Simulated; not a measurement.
# SiH (quartet): trial inputs and their diagnosis at distance Si1–H2 = 2.775 Å

3 inputs are run for SiH (quartet) as typed; the log has to tell whether the result can be used and what must change.

Method: the settings change from run to run; program: unnamed code, Gaussian basis.

18 further runs of the same task are left out: 1 for a mislabelled method, 11 that didn't finish, 6 set aside as unsound or not needed.

## 1. What is computed

The geometry derives from a PBE0/def2-TZVP stationary point (not a proven minimum). One bond is set to the value named and the two fragments are kept rigid.

2 atoms, charge 0, spin multiplicity 4.

Atoms are counted from 1 here; the program's logs count them from 0.

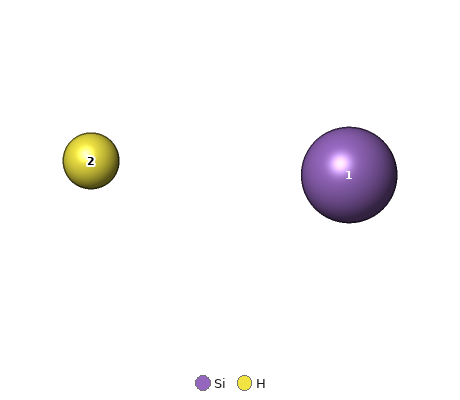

The structure; silicon purple, hydrogen yellow; atoms are numbered from 1 in the order of the file.

## 2. Try 1

Input file in.yaml:

```yaml
crystal:
  periodic: [false, false, false]
  atoms:
    - {symbol: Si, position_ang: [0.000000, 0.000000, 0.000000]}
    - {symbol: H, position_ang: [0.000000, 0.000000, 2.775000]}
basis:
  gaussian: {orbitals: cc-pVDZ}
correlation: {active_space: {window: {electrons: 5, orbitals: 5}}}
accuracy: high
magnetization: {spin_polarized: true, initial_magnetization: 3}
```

On the command line:

```bash
$ dft run in.yaml --threads 1 --pin off --events-out ev --progress --plain --max-ram 2393MiB
```

The log of the run:

```text
Error: invalid value for `correlation.active_space`: it starts from restricted Hartree–Fock orbitals; set hamiltonian.xc: hf without magnetization.spin_polarized
```

Run time: 0.03 s. Hardware: 1 thread of Arm Neoverse V1, shared host.

What is wrong: The run was refused. An active space is asked on unrestricted orbitals. Fix: drop spin_polarized: true.

## 3. Try 2

Input file in.yaml:

```yaml
crystal:
  periodic: [false, false, false]
  atoms:
    - {symbol: Si, position_ang: [0.000000, 0.000000, 0.000000]}
    - {symbol: H, position_ang: [0.000000, 0.000000, 2.775000]}
basis:
  gaussian: {orbitals: "6-31G*", point_charges: [{charge: 1.00, position_ang: [2.570, 0.758, -0.489]}]}
magnetization: {spin_polarized: false, initial_magnetization: 3}
hamiltonian: {pseudopotentials: {relativity: none}}
correlation: {method: fic_mrcisd_q, electrons: outside_noble_gas}
```

Launched as before.

The log of the run:

```text
Error: this correlation method needs an active space: name one as the reference
```

It took 0.03 s on 1 thread of Arm Neoverse V1, shared host.

**Diagnosis.** The run was refused. This method needs an active space and has none. Cure: add an active_space block.

## 4. Try 3

Input file in.yaml:

```yaml
crystal:
  periodic: [false, false, false]
  atoms:
    - {symbol: Si, position_ang: [0.000000, 0.000000, 0.000000]}
    - {symbol: H, position_ang: [0.000000, 0.000000, 2.775000]}
basis:
  gaussian: {orbitals: def2-TZVPP}
magnetization: {spin_polarized: false, initial_magnetization: 3}
correlation: {method: fci, electrons: all}
```

Launched as before.

The log of the run:

```text
Functional definition: HF
  name "HF"
  cite "Fock, Z. Phys. 61, 126 (1930) doi:10.1007/BF01340294"
  parent pbe
  exchange = exact_x
  correlation = 0
555 factors; integrals over basis functions are off by at most 1.1e-7 eV
mean field evaluation 1: about -7872.4595 eV, gradient 6.4e0 eV
mean field evaluation 2: about -7872.4633 eV, gradient 6.4e0 eV
mean field evaluation 4: about -7873.5428 eV, gradient 7.4e-1 eV
mean field evaluation 8: about -7873.5444 eV, gradient 6.1e-4 eV
mean field evaluation 16: about -7873.1702 eV, gradient 1.5e-6 eV
mean field evaluation 32: about -7873.5425 eV, gradient 2.3e-1 eV
mean field -7873.54442757 eV, -289.3474208330 hartree, gradient 6.9e-6 eV, S^2 3.750000; 7 other end points of the search recorded, 0 dependent functions left out
mean field evaluation 64: about -7873.6606 eV, gradient 6.1e-4 eV
mean field evaluation 96: about -7871.2067 eV, gradient 2.3e-1 eV
reference -7873.54442757 eV, -289.3474208330 hartree; 9, 6 occupied and 47, 50 virtual orbitals, 555 factors
Error: with its determinants' occupation strings, the run needs 249.49 GiB of memory, and 2.33 GiB are given
refused for memory
```

Run time: 1.1 s. Hardware: 1 thread of Arm Neoverse V1, shared host.

What is wrong: The run was refused for memory. The method is too large for the memory allowed. Cure: freeze cores, shrink the basis or take a lower level.

## 5. Summary

```tsv
try	level	ended	cause	time
1	CASSCF(5,5)/cc-pVDZ	refused	an active space is asked on unrestricted orbitals	0.03 s
2	'fic_mrcisd_q'/6-31G*	refused	this method needs an active space and has none	0.03 s
3	FCI/def2-TZVPP	out of memory	the method is too large for the memory allowed	1.1 s
```

2 refused, 1 out of memory.
